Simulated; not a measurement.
# NaBi (P4/mmm): phonons and vibrational spectra

Aim: the vibrations of NaBi (P4/mmm), their spectra, and whether the structure is stable.

Calculated with an electronic-structure code; DFT PBEsol, scalar-relativistic, plane waves, PAW; PAW set soft_1.

## (1) Starting point

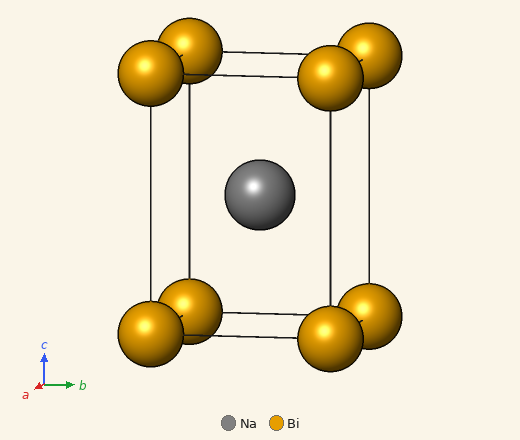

The starting structure, seen slightly off an axis (sodium grey, bismuth orange). Some periodic images of atoms are drawn too.

## (2) Relaxation

The cell and atoms are relaxed, since residual forces and stress would shift the frequencies.

input.yaml reads:

```yaml
crystal:
  lattice:
    - [3.40520362, 0.0, 0.0]
    - [0.0, 3.40520362, 0.0]
    - [0.0, 0.0, 4.86713862]
  atoms:
    - { symbol: Na, position: [0.5, 0.5, 0.5] }
    - { symbol: Bi, position: [0.0, 0.0, 0.0] }
kpoints:
  mp_grid: { grid: [14, 14, 10] }
hamiltonian:
  xc: pbesol
  pseudopotentials: { kind: paw, paw: { folder: soft_1 }, xc_functional: pbe }
scf:
  occupations: { method: gaussian, width: 0.1 }
output:
  forces: true
  stress: true
  eigenvalues: true
  write_density: true
  write_potential: true
  elf: true
  volumetric_format: npy
relax:
  adjacent_minimum: "off"
  f_tol: 0.005
  max_steps: 80
  cell: { stress_tol: 0.05 }
```

The run is started by

```sh
$ dft run input.yaml --threads 4 --pin off --max-ram 15360MiB --backend cpu --events-out ev --progress --plain --runs-dir out
```

Numbers of over 12 decimals in the logs are rounded to 6 here.

Output:

```text
Engine: dft, aarch64-unknown-linux-gnu
Pseudopotentials: kind: paw
Pseudopotential: Na, paw, valence charge 9, recommended cutoff 420 eV (normal), soft_1/Na.paw
Pseudopotential: Bi, paw, valence charge 15, recommended cutoff 420 eV (normal), soft_1/Bi.paw
Functional definition: PBEsol
  exchange = pbesol_x
  correlation = pbesol_c
Crystal: 2 atoms, lattice volume = 56.436 Å³
Basis set: ecut = 420 eV, 1093 PW (Γ), exchange–correlation on 48×48×72 points (8 copies of the dense FFT grid, shifted against one another)
Bands: 16, of which v1, the nominal top of the filled ones, is band 12 counted from 1 (11 counted from 0)
Symmetry: 16 space group operations
Space group: P4/mmm (ITA 123), of the structure as read, at distance tolerance 3.8e-5 Å
k-points: 216 of 1960
Non-local potential: Na, projectors of the file, l = 0: 3, l = 1: 2, l = 2: 1
Non-local potential: Bi, projectors of the file, l = 0: 2, l = 1: 2, l = 2: 2, l = 3: 1
PAW form: soft (Blöchl's): semilocal exchange-correlation on the pseudo side does not see the compensation charge
PAW frozen core: Na, regenerated for the run's functional, and the local potential with it (the file was generated under x = pbe(κ = 0.804, μ = 0.219515), c = pbe(β = 0.066725))
PAW frozen core: Bi, regenerated for the run's functional, and the local potential with it (the file was generated under x = pbe(κ = 0.804, μ = 0.219515), c = pbe(β = 0.066725))
PAW one-centre angular grid: Na, 110 points (default); XC on 64 Gauss nodes
PAW one-centre angular grid: Bi, 590 points (default); XC on 64 Gauss nodes
Initial density: superposition of atomic densities (chi_scale 0.1, normalization cell, long waves kept (reshape's long-wave potential 0.00 eV rms))
Initial wavefunctions: pseudopotential atomic-orbital guess
Functional: x = pbesol(κ = 0.804, μ = 0.123457), c = pbesol(β = 0.046)
SCF iter   1: F=—  HF=-13721.619191 eV  |F-HF|=—  |Δ(HF+E_count)|=         —  Δρ=4.34e-2  dr2=1.48e0  ethr=3.10e-3  ⟨swp⟩=5.8  Hψ=18733  notcnv=0
preconditioner: auto → Kerker (q_TF=auto, 2.366 Å⁻¹)  [metal: Δε(μ)=0.005 eV  Ē_g=8.823 eV  σ=0.100 eV  W_gap=0.03  n_scr=14 (ndim 8)  ℏωp=12.1 eV  f_vac=0.000  D(μ)=0.70/eV (n_scr^D=2)]
SCF iter   2: F=—  HF=-13721.200083 eV  |F-HF|=—  |Δ(HF+E_count)|=   4.19e-1  Δρ=2.00e-2  dr2=5.36e-1  ethr=3.10e-3  ⟨swp⟩=2.2  Hψ=8327  notcnv=0  defer=22
SCF iter   3: F=—  HF=-13721.010236 eV  |F-HF|=—  |Δ(HF+E_count)|=   1.90e-1  Δρ=5.40e-3  dr2=6.03e-2  ethr=2.23e-3  ⟨swp⟩=2.9  Hψ=5219  notcnv=0  defer=23
SCF iter   4: F=—  HF=-13720.985995 eV  |F-HF|=—  |Δ(HF+E_count)|=   2.42e-2  Δρ=2.03e-3  dr2=3.98e-3  ethr=2.51e-4  ⟨swp⟩=2.2  Hψ=5329  notcnv=0  defer=24
SCF iter   5: F=—  HF=-13720.985172 eV  |F-HF|=—  |Δ(HF+E_count)|=   8.23e-4  Δρ=5.85e-4  dr2=2.51e-4  ethr=1.66e-5  ⟨swp⟩=1.9  Hψ=3919  notcnv=0  defer=24
SCF iter   6: F=—  HF=-13720.985143 eV  |F-HF|=—  |Δ(HF+E_count)|=   2.90e-5  Δρ=1.60e-4  dr2=1.66e-5  ethr=1.05e-6  ⟨swp⟩=2.3  Hψ=5958  notcnv=0  defer=24
SCF iter   7: F=—  HF=-13720.985127 eV  |F-HF|=—  |Δ(HF+E_count)|=   1.57e-5  Δρ=3.86e-5  dr2=1.81e-6  ethr=6.92e-8  ⟨swp⟩=2.2  Hψ=4130  notcnv=0  defer=23
SCF iter   8: F=-13720.985128 eV  HF=-13720.985128 eV  |F-HF|=1.03e-8  |Δ(HF+E_count)|=   3.69e-7  Δρ=1.03e-5  dr2=9.61e-8  ethr=4.17e-10  ⟨swp⟩=9.0  Hψ=24691  notcnv=0
SCF 1 converged in 8 iterations: F = -13720.985128 eV  dr2 = 9.61e-8
  greatest PAW one-centre occupation: 0.999 electrons in one spin orbital (limit 2), on the Na atom at site 0 (counted from 0), in its partial waves of l = 0
relax step   1: F+E_penalty+E_count = -13720.98512775 eV  Δ(F+E_penalty+E_count) = +0.000e0 eV  max|allowed force component| = 6.370e-29 eV/Å  Δτ_max = 0.0000 Å  P = -0.464 GPa  Ω = 56.436 Å³  (8 SCF iters, dr2 threshold 1.00e-7 eV, accepted)
Crystal: 2 atoms, lattice volume = 55.805 Å³
Basis set: ecut = 420 eV, 1069 PW (Γ), exchange–correlation on 48×48×72 points (8 copies of the dense FFT grid, shifted against one another)
Initial density: handed on by an earlier stage of this run
Initial wavefunctions: those handed on with the density
iter 1 solved again at ethr=4.43e-7 eV; its pass at ethr=3.10e-3 eV (dr2=1.06e-4 eV) is discarded
SCF iter   1: F=—  HF=-13720.986338 eV  |F-HF|=—  |Δ(HF+E_count)|=         —  Δρ=2.95e-4  dr2=1.01e-4  ethr=4.43e-7  ⟨swp⟩=3.0  Hψ=22178  notcnv=0
preconditioner: auto → Kerker (q_TF=auto, 2.370 Å⁻¹)  [metal: Δε(μ)=0.019 eV  Ē_g=9.325 eV  σ=0.100 eV  W_gap=0.11  n_scr=14 (ndim 8)  ℏωp=12.2 eV  f_vac=0.000  D(μ)=0.71/eV (n_scr^D=2)]
SCF iter   2: F=—  HF=-13720.986297 eV  |F-HF|=—  |Δ(HF+E_count)|=   4.10e-5  Δρ=1.74e-4  dr2=4.64e-5  ethr=4.22e-7  ⟨swp⟩=1.0  Hψ=3456  notcnv=0
SCF iter   3: F=—  HF=-13720.986282 eV  |F-HF|=—  |Δ(HF+E_count)|=   1.54e-5  Δρ=4.89e-5  dr2=5.38e-6  ethr=1.93e-7  ⟨swp⟩=2.0  Hψ=3830  notcnv=0
SCF iter   4: F=—  HF=-13720.986280 eV  |F-HF|=—  |Δ(HF+E_count)|=   2.04e-6  Δρ=2.36e-5  dr2=4.75e-7  ethr=2.24e-8  ⟨swp⟩=2.1  Hψ=4206  notcnv=0
SCF iter   5: F=-13720.986280 eV  HF=-13720.986280 eV  |F-HF|=1.01e-9  |Δ(HF+E_count)|=   6.42e-8  Δρ=6.06e-6  dr2=1.74e-8  ethr=8.33e-10  ⟨swp⟩=10.1  Hψ=24229  notcnv=0
SCF 2 converged in 5 iterations: F = -13720.986280 eV  dr2 = 1.74e-8
relax step   2: F+E_penalty+E_count = -13720.98627966 eV  Δ(F+E_penalty+E_count) = -1.152e-3 eV  max|allowed force component| = 5.675e-29 eV/Å  Δτ_max = 0.0000 Å  P = -0.098 GPa  Ω = 55.805 Å³  energy of the carried Pulay correction = +3.071e-5 eV  (5 SCF iters, dr2 threshold 2.00e-7 eV, accepted)
Crystal: 2 atoms, lattice volume = 55.626 Å³
iter 1 solved again at ethr=3.85e-8 eV; its pass at ethr=3.10e-3 eV (dr2=9.24e-6 eV) is discarded
SCF iter   1: F=—  HF=-13720.986383 eV  |F-HF|=—  |Δ(HF+E_count)|=         —  Δρ=9.51e-5  dr2=1.12e-5  ethr=3.85e-8  ⟨swp⟩=3.2  Hψ=23873  notcnv=0
preconditioner: auto → Kerker (q_TF=auto, 2.372 Å⁻¹)  [metal: Δε(μ)=0.016 eV  Ē_g=9.343 eV  σ=0.100 eV  W_gap=0.09  n_scr=14 (ndim 8)  ℏωp=12.2 eV  f_vac=0.000  D(μ)=0.71/eV (n_scr^D=2)]
SCF iter   2: F=—  HF=-13720.986362 eV  |F-HF|=—  |Δ(HF+E_count)|=   2.15e-5  Δρ=5.62e-5  dr2=5.45e-6  ethr=3.85e-8  ⟨swp⟩=1.0  Hψ=3529  notcnv=0
SCF iter   3: F=—  HF=-13720.986360 eV  |F-HF|=—  |Δ(HF+E_count)|=   1.91e-6  Δρ=1.69e-5  dr2=7.12e-7  ethr=2.27e-8  ⟨swp⟩=2.0  Hψ=3833  notcnv=0
SCF iter   4: F=—  HF=-13720.986360 eV  |F-HF|=—  |Δ(HF+E_count)|=   2.65e-7  Δρ=8.26e-6  dr2=5.59e-8  ethr=2.97e-9  ⟨swp⟩=2.0  Hψ=3928  notcnv=0
SCF iter   5: F=-13720.986360 eV  HF=-13720.986360 eV  |F-HF|=6.15e-10  |Δ(HF+E_count)|=   8.41e-9  Δρ=1.90e-6  dr2=2.09e-9  ethr=2.06e-10  ⟨swp⟩=7.8  Hψ=18408  notcnv=0
SCF 3 converged in 5 iterations: F = -13720.986360 eV  dr2 = 2.09e-9
relax step   3: F+E_penalty+E_count = -13720.98635980 eV  Δ(F+E_penalty+E_count) = -8.014e-5 eV  max|allowed force component| = 1.541e-30 eV/Å  Δτ_max = 0.0000 Å  P = -0.001 GPa  Ω = 55.626 Å³  energy of the carried Pulay correction = +3.936e-5 eV  (5 SCF iters, dr2 threshold 4.95e-8 eV, accepted)
Initial wavefunctions: pseudopotential atomic-orbital guess (no wavefunctions were taken with the density)
iter 1 solved again at ethr=1.84e-7 eV; its pass at ethr=3.10e-3 eV (dr2=4.42e-5 eV) is discarded
SCF iter   1: F=—  HF=-13720.986339 eV  |F-HF|=—  |Δ(HF+E_count)|=         —  Δρ=9.42e-6  dr2=1.18e-8  ethr=1.84e-7  ⟨swp⟩=4.0  Hψ=28858  notcnv=0
eigensolver tolerance schedule: the retry pair's looser diagonalisation over-reported the residual by 3746.60 of it (diagonalisation noise at 0.29 of the residual, at the tolerance the schedule requests for it); recorded, not acted on — ethr = c·dr2/N_el stays at c = 1.0e-1
preconditioner: auto → Kerker (q_TF=auto, 2.372 Å⁻¹)  [metal: Δε(μ)=0.016 eV  Ē_g=9.344 eV  σ=0.100 eV  W_gap=0.09  n_scr=14 (ndim 8)  ℏωp=12.2 eV  f_vac=0.000  D(μ)=0.71/eV (n_scr^D=2)]
SCF iter   2: F=—  HF=-13720.986320 eV  |F-HF|=—  |Δ(HF+E_count)|=   1.92e-5  Δρ=4.47e-6  dr2=2.40e-9  ethr=4.92e-11  ⟨swp⟩=2.2  Hψ=6108  notcnv=0
SCF iter   3: F=—  HF=-13720.986320 eV  |F-HF|=—  |Δ(HF+E_count)|=   1.84e-9  Δρ=1.19e-6  dr2=4.03e-10  ethr=9.98e-12  ⟨swp⟩=2.8  Hψ=5952  notcnv=0
SCF iter   4: F=—  HF=-13720.986320 eV  |F-HF|=—  |Δ(HF+E_count)|=  1.87e-10  Δρ=2.29e-7  dr2=7.32e-11  ethr=1.68e-12  ⟨swp⟩=1.8  Hψ=3642  notcnv=0
SCF iter   5: F=-13720.986320 eV  HF=-13720.986320 eV  |F-HF|=3.64e-12  |Δ(HF+E_count)|=  1.09e-11  Δρ=8.45e-8  dr2=3.61e-12  ethr=1.00e-12  ⟨swp⟩=6.2  Hψ=13941  notcnv=0
SCF 4 converged in 5 iterations: F = -13720.986320 eV  dr2 = 3.61e-12
relax step   4: F+E_penalty+E_count = -13720.98631993 eV  Δ(F+E_penalty+E_count) = +3.986e-5 eV  max|allowed force component| = 4.737e-30 eV/Å  Δτ_max = 0.0000 Å  P = -0.001 GPa  Ω = 55.626 Å³  stress off target by 2.87e-2 GPa  SCF on the basis re-selected at this cell (its energy is not comparable with the rows above)  (5 SCF iters)
basis re-selected at this cell: Δ(F+E_penalty+E_count) = +3.986e-5 eV, ΔP = +0.000 GPa vs the last step (what re-selecting the basis moved, of the pressure what is left beyond the Pulay correction that the steps carried, after the strain that the cell walked since its last selection, with what the two solves' SCF thresholds leave and, on support functions, any second-order correction that the steps lacked; it is no m [...]
SCF converged after 5 iterations
Free energy (F): -13720.986320 eV
Harris-Foulkes:  -13720.986320 eV  (|F-HF|=3.64e-12)
Internal energy: -13720.982789 eV  (E = F + TS)
E sigma→0 (E₀):  -13720.984555 eV
Entropy (-TS):   -0.003530 eV (-1.765 meV/atom)
Fermi energy:    7.609603 eV
--- Per-component energies (eV) ---
  E_band       = -317.051604
  E_kinetic    = 368.506162
  E_local      = -2720.534289  (includes V_loc(G=0)·N_el)
  E_nonlocal   = 688.847803
  E_hartree    = 959.203720
  E_xc         = -186.713701
  E_vxc        = -177.987256  (∫ρ·V_xc dr)
  E_paw        = -10793.545022  (= ΣΔE_a)
  E_vpaw       = -394.291662  (= ΣTr[D̂ρ^β])
  E_aug_tail   = 0.000227  (compensation charges beyond the density's cutoff)
  E_ewald      = -2036.892179
  E_core_change = 0.144488  (= ΣΔE_core)
  E_smearing   = -0.003530  (= −TS)
  E_closure    = -0.000000  (closes the sum)
  Σ components = -13720.986320   (vs F -13720.986320, Δ=0.00e0)
--- Forces (eV/Å), atoms counted from 1 ---
  atom   1  Na     0.00000000     0.00000000     0.00000000
  atom   2  Bi    -0.00000000     0.00000000     0.00000000
  max |Σ_I F_I| component: 9.46e-30 eV/Å
--- Stress (GPa, compression-positive) ---
        0.012914       0.000000      -0.000000
        0.000000       0.012914       0.000000
       -0.000000       0.000000      -0.028700
  P = ⅓ Tr σ = -0.0010 GPa (-0.010 kbar)
--- Band table (eV; the first three rows and the last of 216) ---
  k-point 0: bands = [... 8 lower, -14.5922, -4.2333, 5.7392, 8.2114, 10.7787, 10.7787, 14.0451, 14.5656]
  k-point 1: bands = [... 8 lower, -14.5921, -4.2159, 5.3366, 8.7823, 10.7947, 10.7947, 14.0826, 14.6174]
  k-point 2: bands = [... 8 lower, -14.5920, -4.1694, 4.6355, 9.9885, 10.8374, 10.8374, 14.1870, 14.7728]
  k-point 215: bands = [... 8 lower, -14.5363, -0.9507, 5.4075, 5.4075, 7.5570, 10.8012, 11.3194, 11.3194]
--- Relaxed structure (3 steps of the walk, 3 accepted, 1 SCFs on fresh bases) ---
  F+E_penalty+E_count = -13720.98631993 eV   max|allowed force component| = 4.737e-30 eV/Å   (the final SCF, on the basis selected at the relaxed cell)
  cell:  # Å, volume = 55.6256 Å³
    - [3.388708, 0, 0]
    - [0, 3.388708, 0]
    - [0, 0, 4.844026]
  atoms:
    - { symbol: Na, position: [0.5, 0.5, 0.500000] }
    - { symbol: Bi, position: [0, 0, 0] }
```

The job ended after 9.6 s (4 threads of Arm Neoverse V2, shared host; peak memory 0.48 GiB; 36 s of CPU time).

Relaxation path:

| step | energy less that of the first step (eV) | largest force component (eV/Å) | pressure (GPa) | volume (Å³) |
| --- | --- | --- | --- | --- |
| 1 | 0.0000 | 0.0000 | -0.46 | 56.44 |
| 2 | -0.0012 | 0.0000 | -0.10 | 55.80 |
| 3 | -0.0012 | 0.0000 | 0.00 | 55.63 |
| 4* | -0.0012 | 0.0000 | 0.00 | 55.63 |

Relaxation steps marked * repeat the geometry before them on a plane-wave basis chosen anew for their cell, so energy and pressure can jump there.

The run keeps the 16 symmetry operations that it works with, so distortions that break them were not tested.

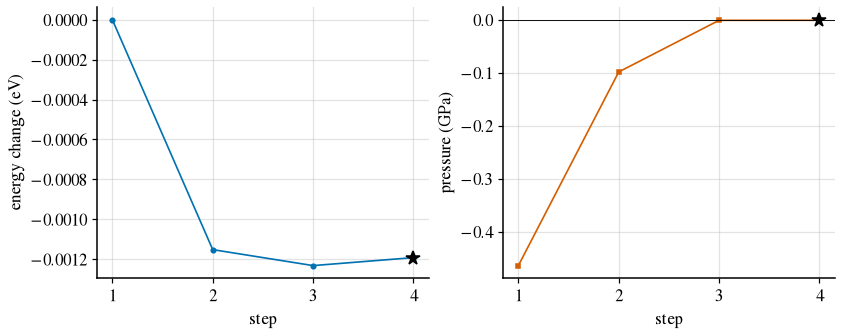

Energy and pressure along the relaxation. Stars mark steps on a basis chosen anew.

| conventional cell, symmetrised | before | after | change |
| --- | --- | --- | --- |
| a (Å) | 3.405 | 3.389 | -0.5 % |
| b (Å) | 3.405 | 3.389 | -0.5 % |
| c (Å) | 4.867 | 4.844 | -0.5 % |
| volume (Å³/atom) | 28.22 | 27.81 | -1.4 % |

The relaxed structure:

```
Na Bi
1.0
     3.38871    0.00000    0.00000
     0.00000    3.38871    0.00000
     0.00000    0.00000    4.84403
Na Bi
1 1
Direct
  0.50000 0.50000 0.50000
  0.00000 0.00000 0.00000
```

Numbers from this step:

```
pressure          : -9.57e-4 GPa
volume per atom   : 27.81 Å³
gap on the k-mesh : 0 eV
```

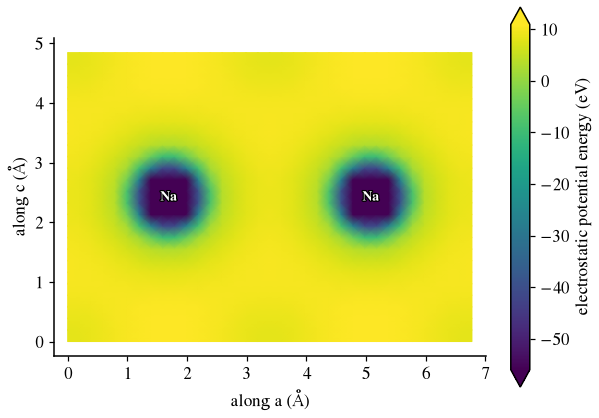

Electrostatic potential energy in the ac plane at fractional y = 0.500, with atoms of Na within 0.2 Å of it. With pseudopotentials it is smooth inside the atoms' cores, unlike the true potential.

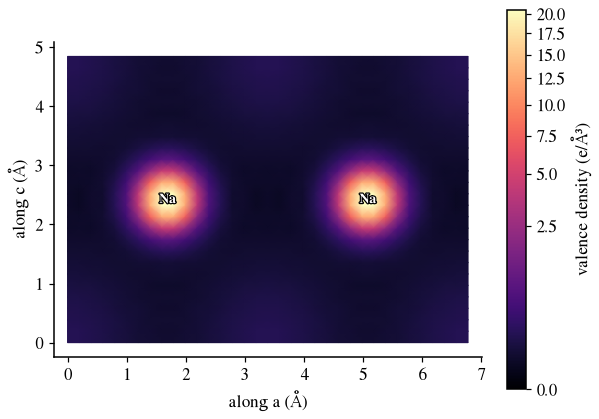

Valence density in the ac plane at fractional y = 0.500, with atoms of Na within 0.2 Å of it. It is the smooth field of the valence electrons, not physical close to the nuclei. The colour scale is stretched toward low values.

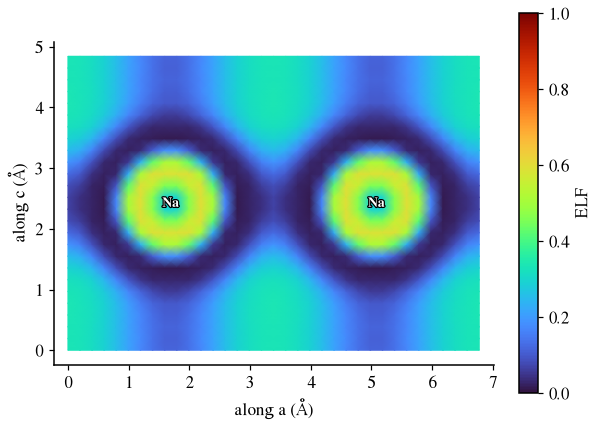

ELF in the ac plane at fractional y = 0.500, with atoms of Na within 0.2 Å of it. It is the smooth field of the valence electrons, not physical close to the nuclei.

In this step the volume went from 28.22 to 27.81 Å³/atom.

(Continued in part 2 of 3.)

[Logs are printed without paths, hosts, clocks, repeated set-up lines and the standing remarks that a program may print on its own settings, such as how far it seeks lower states.]

[Hosts, paths, dates, database ids (printed as entryN), source tags and the programs' standing remarks are cut or masked in the printed files.]
